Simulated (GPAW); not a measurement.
Consider BaO (P6_3/mmc).

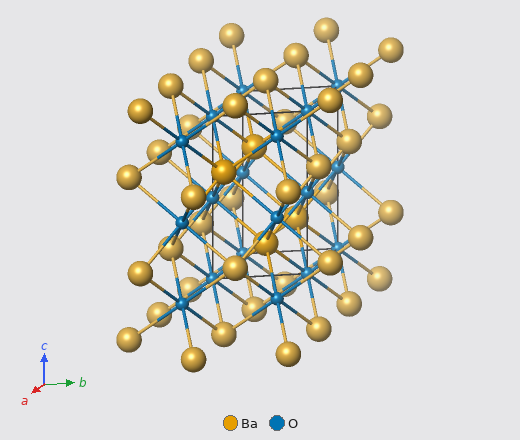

The structure (barium orange, oxygen blue). 2×1×1 cells are drawn. Some periodic images of atoms are drawn too.

```xyz
4
Lattice="3.8186 0.0000 0.0000 -1.9093 3.3070 0.0000 0.0000 0.0000 6.6542" Properties=species:S:1:pos:R:3 pbc="T T T"
Ba    1.9093    1.1023    4.9906
Ba    0.0000    2.2047    1.6635
O     0.0000    0.0000    0.0000
O     0.0000    0.0000    3.3271
```

Absorber: atom 3, with 6 Ba at 2.76 Å (octahedral, site symmetry -3m). Method: GPAW, LDA, full core hole (charged cell), 12-atom cell with 6.6 Å between holes, 4×4×3 k points, dipole transitions, Gaussian full width 0.9 eV up to 4 eV, rising linearly to 3.5 eV at 25 eV.

**Question.** What does the O K edge look like?

Main maxima up to 24 eV above the zero (height): 2.4 eV (1.96), 4.5 eV (1.81), 10.7 eV (0.93), 14.0 eV (1.09) and 21.4 eV (1.05). A K edge sees empty p states on the absorber. The total-energy difference plus the lowest empty eigenvalue puts the zero at 533.31 eV. One term is added: -8.83 eV, since the hole is spin-paired here and a spin-polarised one costs that much less in the free atom (computed apart). The photon energy is then 524.48 eV. The functional and the charged cell's background leave an error in such absolute values: in the free atom LDA prices this hole 4.1 eV below PBE (computed apart), and PBE is itself good to a few eV.

The O K spectrum (energy from the lowest empty level; intensity scaled to a mean of 1 over the first 20 eV; polarised curves are means over the symmetry-equivalent atoms):

| E (eV) | isotropic | ε ⊥ c | ε ∥ c |
| --- | --- | --- | --- |
| -2.0 | 0.00 | 0.00 | 0.00 |
| -0.5 | 0.00 | 0.00 | 0.00 |
| 1.0 | 0.51 | 0.26 | 1.01 |
| 2.5 | 1.94 | 2.55 | 0.72 |
| 4.0 | 1.73 | 1.58 | 2.02 |
| 5.5 | 1.42 | 1.32 | 1.64 |
| 7.0 | 0.78 | 0.63 | 1.09 |
| 8.5 | 0.61 | 0.48 | 0.87 |
| 10.0 | 0.90 | 0.97 | 0.75 |
| 11.5 | 0.90 | 0.93 | 0.82 |
| 13.0 | 0.95 | 1.00 | 0.86 |
| 14.5 | 1.05 | 1.06 | 1.03 |
| 16.0 | 0.91 | 0.94 | 0.85 |
| 17.5 | 0.84 | 0.93 | 0.67 |
| 19.0 | 0.73 | 0.78 | 0.64 |
| 20.5 | 0.98 | 0.93 | 1.06 |
| 22.0 | 1.02 | 0.95 | 1.16 |
| 23.5 | 0.82 | 0.82 | 0.83 |
| 25.0 | 0.72 | 0.73 | 0.70 |
| 26.5 | 0.72 | 0.66 | 0.83 |
| 28.0 | 0.77 | 0.68 | 0.96 |
| 29.5 | 0.79 | 0.73 | 0.90 |

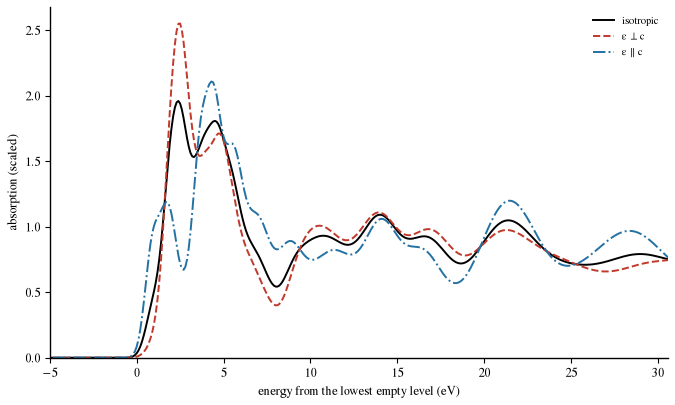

The O K edge.

The mesh is coarse (0.31 Å⁻¹ between points), so small maxima may be mesh ripples. The structure is a computed Materials Project entry and may be a hypothetical form.

Wall times of the underlying runs (GPAW, LDA, BaO, cutoff 500 eV), all on 2 MPI ranks of Arm Neoverse N1, shared host:

| run | atoms | k-mesh | spectrum's k-mesh | empty bands | core hole | wall time |
| --- | --- | --- | --- | --- | --- | --- |
| SCF | 4 | 8×8×4 | – | – | – | 62 s |
| core-level spectrum | 12 | 3×3×3 | 4×4×3 | 153 | FCH | 19 min |

[Banner, clock and machine lines of the logs are left out without a mark of their own.]

[Logs are printed without paths, hosts, clocks, repeated set-up lines and the standing remarks that a program may print on its own settings, such as how far it seeks lower states.]

[Hosts, paths, dates, database ids (printed as entryN), source tags and the programs' standing remarks are cut or masked in the printed files.]

[Lists of maxima count a maximum above −3 eV only where it reaches 4 % of the highest in the window and stands out from its surroundings by 2 % of it (1.5 % where it reaches 55 %); shoulders and weaker maxima are passed over, and of the rest the first, up to two pre-edge ones and the few strongest are named.]
